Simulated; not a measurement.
**BrNO: one species, many methods**

Aim: compute BrNO with functionals from several rungs and with coupled cluster, and see how far each lands from CCSD(T) at the basis-set limit for the atomisation energy.

The runs use an electronic-structure code, Gaussian basis; functionals in def2-TZVPP, the program's frozen cores in correlated methods.

Plan: LDA (SPW92), PBE-D4, revPBE-D4, BLYP-D4, r2SCAN-D4, B97M-V, PBE0-D4, B3LYP-D4, r2SCANh-D4, r2SCAN0-D4, HSE06-D4, BHLYP-D4, CAM-B3LYP-D4, LC-ωPBE, ωB97X-V, ωB97M-V, B2PLYP, PBE-QIDH; CCSD(T)/def2-SVP; CCSD(T)/def2-TZVPP; CCSD(T)/def2-QZVPP; extrapolation to the limit; RPA on PBE.

**Experimental background.**

From CRC Handbook of Chemistry and Physics, for the gas of BrNO at 298.15 K: enthalpy of formation 82.2 kJ/mol.

How close the calculation comes is told at the end.

## 1. The relaxed structure

All runs share one geometry, relaxed beforehand with PBE0-D4/def2-TZVP.

3 atoms, charge 0, spin multiplicity 1.

Atoms are counted from 1 here; the program's logs count them from 0.

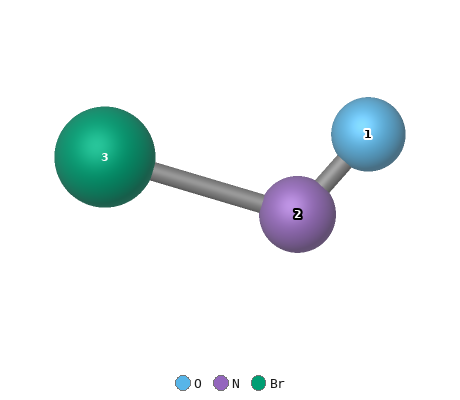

The structure; oxygen blue, nitrogen purple, bromine teal; atoms are numbered from 1 in the order of the file.

## 2. LDA

This LDA is Slater exchange with PW92 correlation.

Input file in.yaml:

```yaml
crystal:
  periodic: [false, false, false]
  atoms:
    - {symbol: O, position_ang: [0.942060, -0.646173, 0.448748]}
    - {symbol: N, position_ang: [-0.044642, -0.636516, -0.092775]}
    - {symbol: Br, position_ang: [-0.897418, 1.282689, -0.355972]}
basis:
  gaussian: {orbitals: def2-TZVPP}
hamiltonian: {xc: lda}
output: {orbitals: {seedname: orbitals}}
```

Run with:

```console
$ dft run in.yaml --threads 4 --pin off --events-out ev --progress --plain --max-ram 10444MiB
```

The program printed:

```text
Functional definition: SPW92
  name "SPW92"
  cite "Dirac, Proc. Camb. Phil. Soc. 26, 376 (1930) doi:10.1017/S0305004100016108"
  cite "Slater, Phys. Rev. 81, 385 (1951) doi:10.1103/PhysRev.81.385"
  cite "Perdew & Wang, Phys. Rev. B 45, 13244 (1992) doi:10.1103/PhysRevB.45.13244"
  exchange = slater_x
  correlation = pw_c
682 factors; their error is unknown
mean field evaluation 1: about -73458.5743 eV, gradient 3.0e1 eV
mean field evaluation 2: about -73449.8415 eV, gradient 6.9e1 eV
mean field evaluation 4: about -73459.5870 eV, gradient 1.2e1 eV
mean field evaluation 8: about -73459.8750 eV, gradient 1.2e-1 eV
mean field evaluation 16: about -73459.8487 eV, gradient 3.8e-5 eV
mean field -73459.84866532 eV, -2699.5996455767 hartree, gradient 4.3e-5 eV, S^2 0.000000; 0 other end points of the search recorded, 0 dependent functions left out
reference -73459.84868816 eV, -2699.5996464160 hartree; 25, 25 occupied and 85, 85 virtual orbitals, 682 factors
Total energy: -73459.84868816 eV, -2699.5996464160 hartree
```

Wall time 0.35 s (4 threads of Arm Neoverse V1, shared host).

Atomisation energy: 1079.9 kJ/mol (free atoms -73448.656 eV, run apart). HOMO -7.10 eV, LUMO -5.04 eV.

## 3. PBE-D4 (GGA)

in.yaml, as its differences from that of step 2:

```diff
@@ -8,3 +8,3 @@
   gaussian: {orbitals: def2-TZVPP}
-hamiltonian: {xc: lda}
-output: {orbitals: {seedname: orbitals}}
+hamiltonian: {xc: pbe, dispersion: d4}
+output: {forces: true, orbitals: {seedname: orbitals}}
```

Same command.

The program printed, cut to the lines that bear on the results:

```text
Functional definition: PBE
  name "PBE"
  cite "Perdew, Burke & Ernzerhof, Phys. Rev. Lett. 77, 3865 (1996) doi:10.1103/PhysRevLett.77.3865"
  parent pbe
[...]
682 factors; their error is unknown
[...]
mean field -73568.91674443 eV, -2703.6078235551 hartree, gradient 1.7e-5 eV, S^2 0.000000; 0 other end points of the search recorded, 0 dependent functions left out
[...]
reference -73568.91676898 eV, -2703.6078244572 hartree; 25, 25 occupied and 85, 85 virtual orbitals, 682 factors
Total energy: -73568.96455576 eV, -2703.6095805890 hartree
Atom 0 at     0.942060    -0.646173     0.448748 Å, force     1.950380    -0.150331     1.056342 eV/Å
Atom 1 at    -0.044642    -0.636516    -0.092775 Å, force    -1.699442    -0.262562    -0.962617 eV/Å
Atom 2 at    -0.897418     1.282689    -0.355972 Å, force    -0.250938     0.412893    -0.093726 eV/Å
Dipole moment:     0.214633    -0.276841     0.088346 e Å
```

It took 1.1 s on 4 threads of Arm Neoverse V1, shared host.

With the free atoms at this level, -73559.521 eV in sum, the atomisation energy is 911.2 kJ/mol. HOMO -6.91 eV, LUMO -4.78 eV.

## 4. revPBE-D4 (GGA)

in.yaml, as its differences from that of step 3:

```diff
@@ -8,3 +8,3 @@
   gaussian: {orbitals: def2-TZVPP}
-hamiltonian: {xc: pbe, dispersion: d4}
-output: {forces: true, orbitals: {seedname: orbitals}}
+hamiltonian: {xc: {name: revPBE}, dispersion: d4}
+output: {orbitals: {seedname: orbitals}}
```

Same command.

The program printed:

```text
Functional definition: revPBE
  name "revPBE"
  cite "Zhang & Yang, Phys. Rev. Lett. 80, 890 (1998) doi:10.1103/PhysRevLett.80.890"
  cite "Perdew, Burke & Ernzerhof, Phys. Rev. Lett. 77, 3865 (1996) doi:10.1103/PhysRevLett.77.3865"
  parameter kappa = 1.245
  parameter beta = 0.06672455060314922
  exchange = pbe_x(kappa = kappa, mu = beta*pi^2/3)
  correlation = pbe_c(beta = beta)
682 factors; their error is unknown
mean field evaluation 1: about -73574.8512 eV, gradient 2.9e1 eV
mean field evaluation 2: about -73565.7845 eV, gradient 6.9e1 eV
mean field evaluation 4: about -73576.0452 eV, gradient 6.6e0 eV
mean field evaluation 8: about -73576.1376 eV, gradient 6.2e-2 eV
mean field evaluation 16: about -73576.1108 eV, gradient 2.8e-5 eV
mean field -73576.11078202 eV, -2703.8721995601 hartree, gradient 2.8e-5 eV, S^2 0.000000; 0 other end points of the search recorded, 0 dependent functions left out
reference -73576.11081271 eV, -2703.8722006879 hartree; 25, 25 occupied and 85, 85 virtual orbitals, 682 factors
Total energy: -73576.26680584 eV, -2703.8779333298 hartree
```

It took 0.45 s on 4 threads of Arm Neoverse V1, shared host.

Atomisation energy: 863.3 kJ/mol (free atoms -73567.320 eV, run apart). HOMO -6.84 eV, LUMO -4.69 eV.

## 5. BLYP-D4 (GGA)

in.yaml, as its differences from that of step 4:

```diff
@@ -8,3 +8,3 @@
   gaussian: {orbitals: def2-TZVPP}
-hamiltonian: {xc: {name: revPBE}, dispersion: d4}
+hamiltonian: {xc: {name: BLYP}, dispersion: d4}
 output: {orbitals: {seedname: orbitals}}
```

Launched as before.

The program printed:

```text
Functional definition: BLYP
  name "BLYP"
  cite "Becke, Phys. Rev. A 38, 3098 (1988) doi:10.1103/PhysRevA.38.3098"
  cite "Lee, Yang & Parr, Phys. Rev. B 37, 785 (1988) doi:10.1103/PhysRevB.37.785"
  parameter beta = 0.0042
  parameter a = 0.04918
  parameter b = 0.132
  parameter c = 0.2533
  parameter d = 0.349
  exchange = b88_x(beta = beta)
  correlation = lyp_c(a = a, b = b, c = c, d = d)
682 factors; their error is unknown
mean field evaluation 1: about -73581.5540 eV, gradient 3.5e1 eV
mean field evaluation 2: about -73568.2020 eV, gradient 8.3e1 eV
mean field evaluation 4: about -73583.4166 eV, gradient 3.8e0 eV
mean field evaluation 8: about -73583.4557 eV, gradient 4.1e-2 eV
mean field evaluation 16: about -73583.4289 eV, gradient 6.4e-5 eV
mean field -73583.42886148 eV, -2704.1411340198 hartree, gradient 6.4e-5 eV, S^2 0.000000; 0 other end points of the search recorded, 0 dependent functions left out
reference -73583.42910611 eV, -2704.1411430098 hartree; 25, 25 occupied and 85, 85 virtual orbitals, 682 factors
Total energy: -73583.53882353 eV, -2704.1451750507 hartree
```

Run time: 0.5 s. Hardware: 4 threads of Arm Neoverse V1, shared host.

Atomisation energy: 870.9 kJ/mol (free atoms -73574.512 eV, run apart). HOMO -6.77 eV, LUMO -4.67 eV.

## 6. r2SCAN-D4 (meta-GGA)

in.yaml, as its differences from that of step 5:

```diff
@@ -8,3 +8,3 @@
   gaussian: {orbitals: def2-TZVPP}
-hamiltonian: {xc: {name: BLYP}, dispersion: d4}
-output: {orbitals: {seedname: orbitals}}
+hamiltonian: {xc: r2scan, dispersion: d4}
+output: {forces: true, orbitals: {seedname: orbitals}}
```

Same command.

The program printed, cut to the lines that bear on the results:

```text
Functional definition: r2SCAN
  name "r2SCAN"
  cite "Furness, Kaplan, Ning, Perdew & Sun, J. Phys. Chem. Lett. 11, 8208 (2020) doi:10.1021/acs.jpclett.0c02405"
  cite "Furness, Kaplan, Ning, Perdew & Sun, J. Phys. Chem. Lett. 11, 9248 (2020) doi:10.1021/acs.jpclett.0c03077"
  parent r2scan
[...]
682 factors; their error is unknown
[...]
mean field -73580.59979942 eV, -2704.0371679067 hartree, gradient 3.5e-6 eV, S^2 0.000000; 0 other end points of the search recorded, 0 dependent functions left out
[...]
reference -73580.59980565 eV, -2704.0371681356 hartree; 25, 25 occupied and 85, 85 virtual orbitals, 682 factors
Total energy: -73580.61010313 eV, -2704.0375465612 hartree
Atom 0 at     0.942060    -0.646173     0.448748 Å, force     0.835976    -0.068388     0.452348 eV/Å
Atom 1 at    -0.044642    -0.636516    -0.092775 Å, force    -0.663636    -0.249808    -0.391691 eV/Å
Atom 2 at    -0.897418     1.282689    -0.355972 Å, force    -0.172340     0.318197    -0.060657 eV/Å
Dipole moment:     0.225722    -0.306678     0.091245 e Å
```

Wall time 1.4 s (4 threads of Arm Neoverse V1, shared host).

Atomisation energy: 801.7 kJ/mol (free atoms -73572.302 eV, run apart). HOMO -7.21 eV, LUMO -4.75 eV.

## 7. B97M-V (meta-GGA)

in.yaml, as its differences from that of step 6:

```diff
@@ -8,3 +8,3 @@
   gaussian: {orbitals: def2-TZVPP}
-hamiltonian: {xc: r2scan, dispersion: d4}
-output: {forces: true, orbitals: {seedname: orbitals}}
+hamiltonian: {xc: {name: B97M-V}}
+output: {orbitals: {seedname: orbitals}}
```

Launched as before.

The program printed, cut to the lines that bear on the results:

```text
Functional definition: B97M-V
  name "B97M-V"
  cite "Mardirossian & Head-Gordon, J. Chem. Phys. 142, 074111 (2015) doi:10.1063/1.4907719"
  cite "Becke, J. Chem. Phys. 107, 8554 (1997) doi:10.1063/1.475007"
  cite "Vydrov & Van Voorhis, J. Chem. Phys. 133, 244103 (2010) doi:10.1063/1.3521275"
  # Of w^i u^j: cxij and so on, Table III.
[...]
  gx(w, u) = cx00 + cx01*u + cx02*u^2 + (cx10 + cx11*u)*w
  gss(w, u) = css00 + css02*u^2 + css10*w + (css32*w^3 + css42*w^4)*u^2
  gos(w, u) = cos00 + cos01*u + cos03*u^3 + cos10*w + cos32*w^3*u^2
[...]
      + integral(e_c_pw_mod_opposite_spin*gos(b97_w_opposite, b97_u_opposite)) + vv10(b, c)
682 factors; their error is unknown
[...]
mean field -73569.15555089 eV, -2703.6165995305 hartree, gradient 3.6e-5 eV, S^2 0.000000; 0 other end points of the search recorded, 0 dependent functions left out
reference -73569.15558429 eV, -2703.6166007578 hartree; 25, 25 occupied and 85, 85 virtual orbitals, 682 factors
Total energy: -73569.15558429 eV, -2703.6166007578 hartree
```

Wall time 1.7 s (4 threads of Arm Neoverse V1, shared host).

Atomisation energy: 786.8 kJ/mol (free atoms -73561.001 eV, run apart). HOMO -7.24 eV, LUMO -4.58 eV.

## 8. PBE0-D4 (hybrid)

in.yaml, as its differences from that of step 7:

```diff
@@ -8,3 +8,3 @@
   gaussian: {orbitals: def2-TZVPP}
-hamiltonian: {xc: {name: B97M-V}}
+hamiltonian: {xc: pbe0, dispersion: d4}
 output: {orbitals: {seedname: orbitals}}
```

The command is unchanged.

The program printed:

```text
Functional definition: PBE0
  name "PBE0"
  cite "Adamo & Barone, J. Chem. Phys. 110, 6158 (1999) doi:10.1063/1.478522"
  cite "Perdew, Burke & Ernzerhof, Phys. Rev. Lett. 77, 3865 (1996) doi:10.1103/PhysRevLett.77.3865"
  parent pbe
  parameter a = 0.25
  parameter kappa = 0.804
  parameter beta = 0.06672455060314922
  exchange = (1 - a)*pbe_x(kappa = kappa, mu = beta*pi^2/3) + a*exact_x
  correlation = pbe_c(beta = beta)
719 factors; their error is unknown
mean field evaluation 1: about -73569.4761 eV, gradient 2.1e1 eV
mean field evaluation 2: about -73568.0023 eV, gradient 3.7e1 eV
mean field evaluation 4: about -73570.1190 eV, gradient 3.8e0 eV
mean field evaluation 8: about -73570.6082 eV, gradient 4.9e-1 eV
mean field evaluation 16: about -73570.6084 eV, gradient 7.4e-5 eV
mean field -73570.60838770 eV, -2703.6699902986 hartree, gradient 7.4e-5 eV, S^2 0.000000; 0 other end points of the search recorded, 0 dependent functions left out
reference -73570.60840611 eV, -2703.6699909751 hartree; 25, 25 occupied and 85, 85 virtual orbitals, 719 factors
Total energy: -73570.64796416 eV, -2703.6714447065 hartree
```

It took 0.6 s on 4 threads of Arm Neoverse V1, shared host.

With the free atoms at this level, -73562.563 eV in sum, the atomisation energy is 780.1 kJ/mol. HOMO -8.15 eV, LUMO -3.70 eV.

## 9. B3LYP-D4 (hybrid)

B3LYP here takes the VWN-RPA correlation.

in.yaml, as its differences from that of step 8:

```diff
@@ -8,3 +8,3 @@
   gaussian: {orbitals: def2-TZVPP}
-hamiltonian: {xc: pbe0, dispersion: d4}
-output: {orbitals: {seedname: orbitals}}
+hamiltonian: {xc: {name: B3LYP}, dispersion: d4}
+output: {forces: true, orbitals: {seedname: orbitals}}
```

Launched as before.

The program printed, cut to the lines that bear on the results:

```text
Functional definition: B3LYP
  name "B3LYP"
  cite "Stephens, Devlin, Chabalowski & Frisch, J. Phys. Chem. 98, 11623 (1994) doi:10.1021/j100096a001"
  cite "Becke, Phys. Rev. A 38, 3098 (1988) doi:10.1103/PhysRevA.38.3098"
  cite "Lee, Yang & Parr, Phys. Rev. B 37, 785 (1988) doi:10.1103/PhysRevB.37.785"
  cite "Vosko, Wilk & Nusair, Can. J. Phys. 58, 1200 (1980) doi:10.1139/p80-159"
[...]
719 factors; their error is unknown
[...]
mean field -73583.33840565 eV, -2704.1378098296 hartree, gradient 3.2e-5 eV, S^2 0.000000; 0 other end points of the search recorded, 0 dependent functions left out
[...]
reference -73583.33858755 eV, -2704.1378165143 hartree; 25, 25 occupied and 85, 85 virtual orbitals, 719 factors
Total energy: -73583.41752511 eV, -2704.1407174160 hartree
Atom 0 at     0.942060    -0.646173     0.448748 Å, force     0.588397    -0.066872     0.316374 eV/Å
Atom 1 at    -0.044642    -0.636516    -0.092775 Å, force    -0.428322    -0.222672    -0.259390 eV/Å
Atom 2 at    -0.897418     1.282689    -0.355972 Å, force    -0.160075     0.289544    -0.056984 eV/Å
Dipole moment:     0.213489    -0.297611     0.085490 e Å
```

It took 0.75 s on 4 threads of Arm Neoverse V1, shared host.

Atomisation energy: 786.4 kJ/mol (free atoms -73575.267 eV, run apart). HOMO -7.93 eV, LUMO -3.98 eV.

## 10. r2SCANh-D4 (hybrid)

in.yaml, as its differences from that of step 9:

```diff
@@ -8,3 +8,3 @@
   gaussian: {orbitals: def2-TZVPP}
-hamiltonian: {xc: {name: B3LYP}, dispersion: d4}
-output: {forces: true, orbitals: {seedname: orbitals}}
+hamiltonian: {xc: {name: r2SCANh}, dispersion: d4}
+output: {orbitals: {seedname: orbitals}}
```

Launched as before.

The program printed, cut to the lines that bear on the results:

```text
Functional definition: r2SCANh
  name "r2SCANh"
  cite "Bursch, Neugebauer, Ehlert & Grimme, J. Chem. Phys. 156, 134105 (2022) doi:10.1063/5.0086040"
  cite "Furness, Kaplan, Ning, Perdew & Sun, J. Phys. Chem. Lett. 11, 8208 (2020) doi:10.1021/acs.jpclett.0c02405"
  cite "Furness, Kaplan, Ning, Perdew & Sun, J. Phys. Chem. Lett. 11, 9248 (2020) doi:10.1021/acs.jpclett.0c03077"
  parent r2scan
[...]
697 factors; their error is unknown
[...]
mean field -73580.14637540 eV, -2704.0205048814 hartree, gradient 5.6e-5 eV, S^2 0.000000; 0 other end points of the search recorded, 0 dependent functions left out
reference -73580.14638113 eV, -2704.0205050919 hartree; 25, 25 occupied and 85, 85 virtual orbitals, 697 factors
Total energy: -73580.15743945 eV, -2704.0209114778 hartree
```

It took 1.2 s on 4 threads of Arm Neoverse V1, shared host.

With the free atoms at this level, -73572.293 eV in sum, the atomisation energy is 758.8 kJ/mol. HOMO -7.67 eV, LUMO -4.33 eV.

## 11. r2SCAN0-D4 (hybrid)

in.yaml, as its differences from that of step 10:

```diff
@@ -8,3 +8,3 @@
   gaussian: {orbitals: def2-TZVPP}
-hamiltonian: {xc: {name: r2SCANh}, dispersion: d4}
+hamiltonian: {xc: {name: r2SCAN0}, dispersion: d4}
 output: {orbitals: {seedname: orbitals}}
```

The command is unchanged.

The program printed, cut to the lines that bear on the results:

```text
Functional definition: r2SCAN0
  name "r2SCAN0"
  cite "Bursch, Neugebauer, Ehlert & Grimme, J. Chem. Phys. 156, 134105 (2022) doi:10.1063/5.0086040"
  cite "Furness, Kaplan, Ning, Perdew & Sun, J. Phys. Chem. Lett. 11, 8208 (2020) doi:10.1021/acs.jpclett.0c02405"
  cite "Furness, Kaplan, Ning, Perdew & Sun, J. Phys. Chem. Lett. 11, 9248 (2020) doi:10.1021/acs.jpclett.0c03077"
  parent r2scan
[...]
719 factors; their error is unknown
[...]
mean field -73579.50653108 eV, -2703.9969910365 hartree, gradient 3.4e-5 eV, S^2 0.000000; 0 other end points of the search recorded, 0 dependent functions left out
reference -73579.50653606 eV, -2703.9969912194 hartree; 25, 25 occupied and 85, 85 virtual orbitals, 719 factors
Total energy: -73579.51888019 eV, -2703.9974448576 hartree
```

Run time: 1.3 s. Hardware: 4 threads of Arm Neoverse V1, shared host.

Atomisation energy: 697.1 kJ/mol (free atoms -73572.294 eV, run apart). HOMO -8.35 eV, LUMO -3.66 eV.

## 12. HSE06-D4 (hybrid)

HSE06 is the plane-wave form, built on full-range PBE exchange.

in.yaml, as its differences from that of step 11:

```diff
@@ -8,3 +8,3 @@
   gaussian: {orbitals: def2-TZVPP}
-hamiltonian: {xc: {name: r2SCAN0}, dispersion: d4}
+hamiltonian: {xc: hse06, dispersion: d4}
 output: {orbitals: {seedname: orbitals}}
```

Launched as before.

The program printed, cut to the lines that bear on the results:

```text
Functional definition: HSE06
  name "HSE06"
  cite "Heyd, Scuseria & Ernzerhof, J. Chem. Phys. 118, 8207 (2003) doi:10.1063/1.1564060"
  cite "Krukau, Vydrov, Izmaylov & Scuseria, J. Chem. Phys. 125, 224106 (2006) doi:10.1063/1.2404663"
  cite "Heyd & Scuseria, J. Chem. Phys. 120, 7274 (2004) doi:10.1063/1.1668634"
  cite "Ernzerhof & Perdew, J. Chem. Phys. 109, 3313 (1998) doi:10.1063/1.476928"
  cite "Perdew, Burke & Ernzerhof, Phys. Rev. Lett. 77, 3865 (1996) doi:10.1103/PhysRevLett.77.3865"
  parent pbe
[...]
  # The whole range is PBE's own exchange, as in plane waves. The composition of these papers is wPBEh.
[...]
719 factors; their error is unknown
41 factors; integrals over basis functions are off by at most 3.5e-6 eV
[...]
mean field -73570.59493271 eV, -2703.6694958366 hartree, gradient 3.9e-5 eV, S^2 0.000000; 0 other end points of the search recorded, 0 dependent functions left out
reference -73570.59495725 eV, -2703.6694967384 hartree; 25, 25 occupied and 85, 85 virtual orbitals, 719 factors
Total energy: -73570.63169481 eV, -2703.6708468190 hartree
```

Run time: 0.7 s. Hardware: 4 threads of Arm Neoverse V1, shared host.

Atomisation energy: 783.4 kJ/mol (free atoms -73562.512 eV, run apart). HOMO -7.75 eV, LUMO -4.09 eV.

## 13. BHLYP-D4 (hybrid)

in.yaml, as its differences from that of step 12:

```diff
@@ -8,3 +8,3 @@
   gaussian: {orbitals: def2-TZVPP}
-hamiltonian: {xc: hse06, dispersion: d4}
+hamiltonian: {xc: {name: BHLYP}, dispersion: d4}
 output: {orbitals: {seedname: orbitals}}
```

Same command.

The program printed:

```text
Functional definition: BHLYP
  name "BHLYP"
  cite "Becke, J. Chem. Phys. 98, 1372 (1993) doi:10.1063/1.464304"
  cite "Becke, Phys. Rev. A 38, 3098 (1988) doi:10.1103/PhysRevA.38.3098"
  cite "Lee, Yang & Parr, Phys. Rev. B 37, 785 (1988) doi:10.1103/PhysRevB.37.785"
  parameter a = 0.5
  exchange = (1 - a)*b88_x + a*exact_x
  correlation = lyp_c
801 factors; their error is unknown
mean field evaluation 1: about -73578.0189 eV, gradient 2.3e1 eV
mean field evaluation 2: about -73576.8353 eV, gradient 3.6e1 eV
mean field evaluation 4: about -73579.0430 eV, gradient 7.1e-1 eV
mean field evaluation 8: about -73579.9816 eV, gradient 8.7e-1 eV
mean field evaluation 16: about -73579.9823 eV, gradient 2.3e-5 eV
mean field -73579.98225268 eV, -2704.0144734828 hartree, gradient 2.3e-5 eV, S^2 0.000000; 0 other end points of the search recorded, 0 dependent functions left out
reference -73579.98237651 eV, -2704.0144780335 hartree; 25, 25 occupied and 85, 85 virtual orbitals, 801 factors
Total energy: -73580.04230688 eV, -2704.0166804338 hartree
```

Wall time 0.65 s (4 threads of Arm Neoverse V1, shared host).

Atomisation energy: 631.9 kJ/mol (free atoms -73573.493 eV, run apart). HOMO -9.26 eV, LUMO -2.37 eV.

## 14. CAM-B3LYP-D4 (range-separated)

in.yaml, as its differences from that of step 13:

```diff
@@ -8,3 +8,3 @@
   gaussian: {orbitals: def2-TZVPP}
-hamiltonian: {xc: {name: BHLYP}, dispersion: d4}
+hamiltonian: {xc: {name: CAM-B3LYP}, dispersion: d4}
 output: {orbitals: {seedname: orbitals}}
```

Launched as before.

The program printed, cut to the lines that bear on the results:

```text
Functional definition: CAM-B3LYP
  name "CAM-B3LYP"
  cite "Yanai, Tew & Handy, Chem. Phys. Lett. 393, 51 (2004) doi:10.1016/j.cplett.2004.06.011"
  cite "Iikura, Tsuneda, Yanai & Hirao, J. Chem. Phys. 115, 3540 (2001) doi:10.1063/1.1383587"
  cite "Becke, Phys. Rev. A 38, 3098 (1988) doi:10.1103/PhysRevA.38.3098"
  cite "Lee, Yang & Parr, Phys. Rev. B 37, 785 (1988) doi:10.1103/PhysRevB.37.785"
  cite "Vosko, Wilk & Nusair, Can. J. Phys. 58, 1200 (1980) doi:10.1139/p80-159"
[...]
  # Exact exchange under (alpha + beta erf(omega r))/r, Becke's under what is left of 1/r.
[...]
719 factors; their error is unknown
128 factors; integrals over basis functions are off by at most 1.1e-4 eV
[...]
mean field -73584.54735201 eV, -2704.1822377886 hartree, gradient 1.2e-5 eV, S^2 0.000000; 0 other end points of the search recorded, 0 dependent functions left out
reference -73584.54744052 eV, -2704.1822410413 hartree; 25, 25 occupied and 85, 85 virtual orbitals, 719 factors
Total energy: -73584.58740518 eV, -2704.1837097157 hartree
```

Wall time 0.8 s (4 threads of Arm Neoverse V1, shared host).

Atomisation energy: 758.6 kJ/mol (free atoms -73576.725 eV, run apart). HOMO -9.41 eV, LUMO -2.46 eV.

## 15. LC-ωPBE (range-separated)

in.yaml, as its differences from that of step 14:

```diff
@@ -8,3 +8,3 @@
   gaussian: {orbitals: def2-TZVPP}
-hamiltonian: {xc: {name: CAM-B3LYP}, dispersion: d4}
+hamiltonian: {xc: {name: LC-wPBE}}
 output: {orbitals: {seedname: orbitals}}
```

The command is unchanged.

The program printed, cut to the lines that bear on the results:

```text
Functional definition: LC-wPBE
  name "LC-wPBE"
  cite "Vydrov & Scuseria, J. Chem. Phys. 125, 234109 (2006) doi:10.1063/1.2409292"
  cite "Heyd & Scuseria, J. Chem. Phys. 120, 7274 (2004) doi:10.1063/1.1668634"
  cite "Ernzerhof & Perdew, J. Chem. Phys. 109, 3313 (1998) doi:10.1063/1.476928"
  cite "Perdew, Burke & Ernzerhof, Phys. Rev. Lett. 77, 3865 (1996) doi:10.1103/PhysRevLett.77.3865"
  parent pbe
[...]
682 factors; their error is unknown
163 factors; integrals over basis functions are off by at most 2.0e-4 eV
[...]
mean field -73570.23042324 eV, -2703.6561003608 hartree, gradient 3.7e-5 eV, S^2 0.000000; 0 other end points of the search recorded, 0 dependent functions left out
reference -73570.23042324 eV, -2703.6561003610 hartree; 25, 25 occupied and 85, 85 virtual orbitals, 682 factors
Total energy: -73570.23042324 eV, -2703.6561003610 hartree
```

It took 0.7 s on 4 threads of Arm Neoverse V1, shared host.

With the free atoms at this level, -73562.570 eV in sum, the atomisation energy is 739.1 kJ/mol. HOMO -10.59 eV, LUMO -1.17 eV.

(Part 1 of 2 ends here.)
